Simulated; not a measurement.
# The cluster Li3Br3: single points with varied inputs

Aim: run the cluster Li3Br3 under a spread of inputs, and see what each costs and gives.

Program: an electronic-structure code, Gaussian basis. Level of theory: the settings change from run to run. These are calculated values, not measurements.

1 further run of the same task is left out (set aside as unsound or not needed). Runs told in other sessions of the task aren't counted.

**1. The geometry**

An earlier PBE0-D4/def2-SVP relaxation fixed the geometry.

6 atoms, charge 0, spin multiplicity 1.

Atoms are counted from 1 here; the program's logs count them from 0.

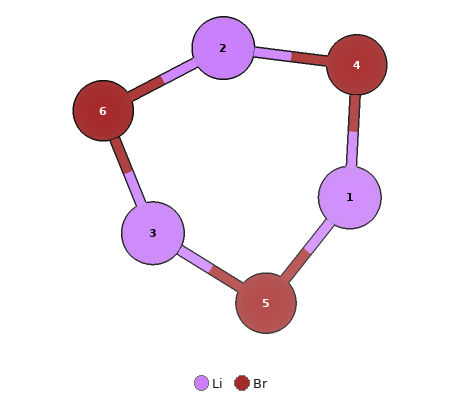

The geometry (lithium purple, bromine red); atoms are numbered from 1 in the order of the file.

**2. wPBEh/6-31G**

This run has charge -1, multiplicity 2, coordinates scaled by 1.05.

Input file in.yaml:

```yaml
crystal:
  periodic: [false, false, false]
  atoms:
    - {symbol: Li, position_ang: [0.465767, 1.527312, -1.357569]}
    - {symbol: Li, position_ang: [0.778037, 0.053773, 1.945028]}
    - {symbol: Li, position_ang: [-1.243818, -1.581033, -0.587644]}
    - {symbol: Br, position_ang: [1.605851, 2.031767, 0.754593]}
    - {symbol: Br, position_ang: [-1.002641, -0.068526, -2.503144]}
    - {symbol: Br, position_ang: [-0.603196, -1.963292, 1.748737]}
basis:
  gaussian: {orbitals: 6-31G}
total_charge: -1
magnetization: {spin_polarized: true, initial_magnetization: 1}
hamiltonian: {xc: {name: wPBEh}}
scf: {omitted_lower_state_checks: [starts]}
```

Launch:

```sh
$ dft run in.yaml --threads 4 --pin off --events-out ev --progress --plain --max-ram 3916MiB
```

What it wrote:

```text
Functional definition: wPBEh
  name "wPBEh"
  cite "Heyd, Scuseria & Ernzerhof, J. Chem. Phys. 118, 8207 (2003) doi:10.1063/1.1564060"
  cite "Krukau, Vydrov, Izmaylov & Scuseria, J. Chem. Phys. 125, 224106 (2006) doi:10.1063/1.2404663"
  cite "Heyd & Scuseria, J. Chem. Phys. 120, 7274 (2004) doi:10.1063/1.1668634"
  cite "Ernzerhof & Perdew, J. Chem. Phys. 109, 3313 (1998) doi:10.1063/1.476928"
  cite "Perdew, Burke & Ernzerhof, Phys. Rev. Lett. 77, 3865 (1996) doi:10.1103/PhysRevLett.77.3865"
  parent pbe
  parameter a = 0.25
  parameter omega = 0.11/bohr
  exchange = wpbe_x - a*pbe_x_sr(omega) + a*exact_x_sr(omega)
  correlation = pbe_c
these checks for a lower state are left out or cut short: starts
1155 factors; integrals over basis functions are off by at most 2.6e-4 eV
139 factors; integrals over basis functions are off by at most 3.8e-6 eV
mean field evaluation 1: about -210705.1607 eV, gradient 7.2e0 eV
mean field evaluation 2: about -210705.2573 eV, gradient 3.7e0 eV
mean field evaluation 4: about -210705.3467 eV, gradient 1.1e-1 eV
mean field evaluation 8: about -210705.4036 eV, gradient 2.2e-2 eV
mean field evaluation 16: about -210705.4036 eV, gradient 3.1e-5 eV
mean field -210705.40360962 eV, -7743.2807614013 hartree, gradient 3.0e-5 eV, S^2 0.751186; 0 other end points of the search recorded, 0 dependent functions left out
reference -210705.40365925 eV, -7743.2807632253 hartree; 58, 57 occupied and 56, 57 virtual orbitals, 1155 factors
Total energy: -210705.40365925 eV, -7743.2807632253 hartree
Checks for a lower state left out: starts
```

Wall time 5.5 s (4 threads of Arm Neoverse V1, shared host); peak memory 0.56 GiB.

⟨S²⟩ 0.751.

**3. B97M-V/def2-TZVP**

Input file in.yaml:

```yaml
crystal:
  periodic: [false, false, false]
  atoms:
    - {symbol: Li, position_ang: [0.443588, 1.454583, -1.292923]}
    - {symbol: Li, position_ang: [0.740988, 0.051212, 1.852408]}
    - {symbol: Li, position_ang: [-1.184589, -1.505746, -0.559661]}
    - {symbol: Br, position_ang: [1.529382, 1.935016, 0.718660]}
    - {symbol: Br, position_ang: [-0.954896, -0.065263, -2.383947]}
    - {symbol: Br, position_ang: [-0.574472, -1.869802, 1.665463]}
basis:
  gaussian: {orbitals: def2-TZVP}
hamiltonian: {xc: {name: B97M-V}}
```

The command is unchanged.

What it wrote:

```text
Functional definition: B97M-V
  name "B97M-V"
  cite "Mardirossian & Head-Gordon, J. Chem. Phys. 142, 074111 (2015) doi:10.1063/1.4907719"
  cite "Becke, J. Chem. Phys. 107, 8554 (1997) doi:10.1063/1.475007"
  cite "Vydrov & Van Voorhis, J. Chem. Phys. 133, 244103 (2010) doi:10.1063/1.3521275"
  # Of w^i u^j: cxij and so on, Table III.
  parameter cx00 = 1.000
  parameter cx01 = 1.308
  parameter cx02 = 1.901
  parameter cx10 = 0.416
  parameter cx11 = 3.070
  parameter css00 = 1.000
  parameter css02 = -1.855
  parameter css10 = -5.668
  parameter css32 = -20.497
  parameter css42 = -20.364
  parameter cos00 = 1.000
  parameter cos01 = 1.573
  parameter cos03 = -6.298
  parameter cos10 = 2.535
  parameter cos32 = -6.427
  parameter b = 6.0
  parameter c = 0.01
  gx(w, u) = cx00 + cx01*u + cx02*u^2 + (cx10 + cx11*u)*w
  gss(w, u) = css00 + css02*u^2 + css10*w + (css32*w^3 + css42*w^4)*u^2
  gos(w, u) = cos00 + cos01*u + cos03*u^3 + cos10*w + cos32*w^3*u^2
  exchange = spin_sum(e_x_unif_s*gx(b97_w, b97_u_x))
  correlation = spin_sum(e_c_pw_mod_same_spin*gss(b97_w, b97_u_same))
      + integral(e_c_pw_mod_opposite_spin*gos(b97_w_opposite, b97_u_opposite)) + vv10(b, c)
1515 factors; their error is unknown
mean field evaluation 1: about -210725.2053 eV, gradient 2.5e1 eV
mean field evaluation 2: about -210725.4269 eV, gradient 2.9e1 eV
mean field evaluation 4: about -210727.2001 eV, gradient 4.0e-1 eV
mean field evaluation 8: about -210727.1302 eV, gradient 1.4e-2 eV
mean field -210727.13021992 eV, -7744.0791996032 hartree, gradient 2.4e-5 eV, S^2 0.000000; 0 other end points of the search recorded, 0 dependent functions left out
reference -210727.13028556 eV, -7744.0792020154 hartree; 57, 57 occupied and 129, 129 virtual orbitals, 1515 factors
Total energy: -210727.13028556 eV, -7744.0792020154 hartree
```

Wall time 9.5 s (4 threads of Arm Neoverse V1, shared host).

**4. B2GP-PLYP/def2-SVP**

in.yaml: that of step 3 with these lines changed.

```diff
@@ -10,3 +10,3 @@
 basis:
-  gaussian: {orbitals: def2-TZVP}
-hamiltonian: {xc: {name: B97M-V}}
+  gaussian: {orbitals: def2-SVP}
+hamiltonian: {xc: {name: B2GP-PLYP}}
```

Same command.

What it wrote:

```text
Functional definition: B2GP-PLYP
  name "B2GP-PLYP"
  cite "Karton, Tarnopolsky, Lamère, Schatz & Martin, J. Phys. Chem. A 112, 12868 (2008) doi:10.1021/jp801805p"
  cite "Becke, Phys. Rev. A 38, 3098 (1988) doi:10.1103/PhysRevA.38.3098"
  cite "Lee, Yang & Parr, Phys. Rev. B 37, 785 (1988) doi:10.1103/PhysRevB.37.785"
  parameter a = 0.65
  parameter c = 0.36
  exchange = (1 - a)*b88_x + a*exact_x
  correlation = (1 - c)*lyp_c + c*(mp2_os + mp2_ss)
1305 factors; integrals over basis functions are off by at most 4.1e-4 eV
mean field evaluation 1: about -210682.6940 eV, gradient 1.7e1 eV
mean field evaluation 2: about -210682.7713 eV, gradient 1.7e1 eV
mean field evaluation 4: about -210683.7325 eV, gradient 1.5e0 eV
mean field evaluation 8: about -210683.7378 eV, gradient 1.3e-2 eV
mean field -210683.73776909 eV, -7742.4845564475 hartree, gradient 4.9e-6 eV, S^2 0.000000; 0 other end points of the search recorded, 0 dependent functions left out
27 core orbitals not correlated: weight in the atoms' cores, before any rotation towards them, 1.000 or more for the frozen orbitals, at most 0.000 for the correlated occupied ones
reference -210683.73794907 eV, -7742.4845630617 hartree; 30, 30 occupied and 66, 66 virtual orbitals, 1305 factors
second order -22.14799662 eV of doubles, -0.00000000 eV of singles
Total energy: -210691.71122785 eV, -7742.7775756525 hartree
```

Run time: 3.4 s. Hardware: 4 threads of Arm Neoverse V1, shared host.

**5. PBE0/def2-TZVP**

Set apart from the defaults: charge +1, multiplicity 2, coordinates scaled by 1.25, the search for lower states set to off.

Input file in.yaml:

```yaml
crystal:
  periodic: [false, false, false]
  atoms:
    - {symbol: Li, position_ang: [0.554485, 1.818228, -1.616154]}
    - {symbol: Li, position_ang: [0.926235, 0.064015, 2.315510]}
    - {symbol: Li, position_ang: [-1.480736, -1.882182, -0.699576]}
    - {symbol: Br, position_ang: [1.911727, 2.418770, 0.898325]}
    - {symbol: Br, position_ang: [-1.193620, -0.081579, -2.979934]}
    - {symbol: Br, position_ang: [-0.718090, -2.337253, 2.081829]}
basis:
  gaussian: {orbitals: def2-TZVP}
total_charge: 1
magnetization: {spin_polarized: true, initial_magnetization: 1}
hamiltonian: {xc: {name: PBE0}}
scf: {lower_state_search: off}
output: {forces: true}
```

The command is unchanged.

What it wrote:

```text
Functional definition: PBE0
  name "PBE0"
  cite "Adamo & Barone, J. Chem. Phys. 110, 6158 (1999) doi:10.1063/1.478522"
  cite "Perdew, Burke & Ernzerhof, Phys. Rev. Lett. 77, 3865 (1996) doi:10.1103/PhysRevLett.77.3865"
  parent pbe
  parameter a = 0.25
  parameter kappa = 0.804
  parameter beta = 0.06672455060314922
  exchange = (1 - a)*pbe_x(kappa = kappa, mu = beta*pi^2/3) + a*exact_x
  correlation = pbe_c(beta = beta)
these checks for a lower state are left out or cut short: stability, starts, cluster_reference, orbital_swaps, neighbouring_geometries, increment
1422 factors; integrals over basis functions are off by at most 2.8e-4 eV
mean field evaluation 1: about -210722.3644 eV, gradient 2.2e1 eV
mean field evaluation 2: about -210716.6426 eV, gradient 3.7e1 eV
mean field evaluation 4: about -210723.7438 eV, gradient 1.4e1 eV
mean field evaluation 8: about -210725.6932 eV, gradient 3.0e0 eV
mean field evaluation 16: about -210725.8031 eV, gradient 1.0e-1 eV
mean field evaluation 32: about -210725.8032 eV, gradient 5.8e-6 eV
mean field -210725.80318089 eV, -7744.0304318180 hartree, gradient 5.8e-6 eV, S^2 0.753338; 0 other end points of the search recorded, 0 dependent functions left out
the calculation of the forces begins
reference -210725.80322110 eV, -7744.0304332959 hartree; 57, 56 occupied and 129, 130 virtual orbitals, 1422 factors
Total energy: -210725.80322110 eV, -7744.0304332959 hartree
Atom 0 at     0.554485     1.818228    -1.616154 Å, force    -0.032433    -0.131709     0.132190 eV/Å
Atom 1 at     0.926235     0.064015     2.315510 Å, force    -0.067936    -0.004961    -0.170954 eV/Å
Atom 2 at    -1.480736    -1.882182    -0.699576 Å, force     0.111669     0.137420     0.067065 eV/Å
Atom 3 at     1.911727     2.418770     0.898325 Å, force    -0.675355    -0.843192    -0.331283 eV/Å
Atom 4 at    -1.193620    -0.081579    -2.979934 Å, force     0.420083     0.028419     1.048030 eV/Å
Atom 5 at    -0.718090    -2.337253     2.081829 Å, force     0.243972     0.814023    -0.745047 eV/Å
Dipole moment:    -0.008235    -0.000450    -0.020859 e Å
Checks for a lower state left out: stability, starts, cluster_reference, orbital_swaps, neighbouring_geometries, increment
```

Run time: 6.5 s. Hardware: 4 threads of Arm Neoverse V1, shared host; peak memory 0.62 GiB.

Largest force 1.130 eV/Å, ⟨S²⟩ 0.753.

**6. The runs in one table**

```
             level  charge  multiplicity  geometry  functions  energy (eV)   time
       wPBEh/6-31G      -1             2    scaled        114  -210705.404  5.5 s
  B97M-V/def2-TZVP       0             1   relaxed        186  -210727.130  9.5 s
B2GP-PLYP/def2-SVP       0             1   relaxed        123  -210691.711  3.4 s
    PBE0/def2-TZVP       1             2    scaled        186  -210725.803  6.5 s
```

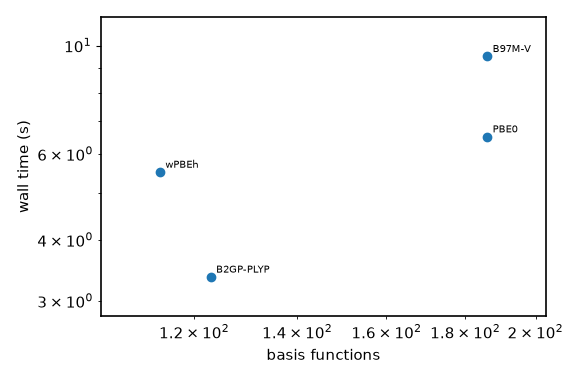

Wall time against the number of basis functions (shared host).

**7. Results**

| quantity | value |
| --- | --- |
| runs | 4 |
| quickest | B2GP-PLYP/def2-SVP, 3.4 s |
| slowest | B97M-V/def2-TZVP, 9.5 s |
| spread of total energies, same state and geometry | 35.4 eV |

B97M-V/def2-TZVP took 3 times as long as B2GP-PLYP/def2-SVP. The jobs differ in tasks and options as well as level. The totals spread over 35 eV; they can't be compared across methods or bases.
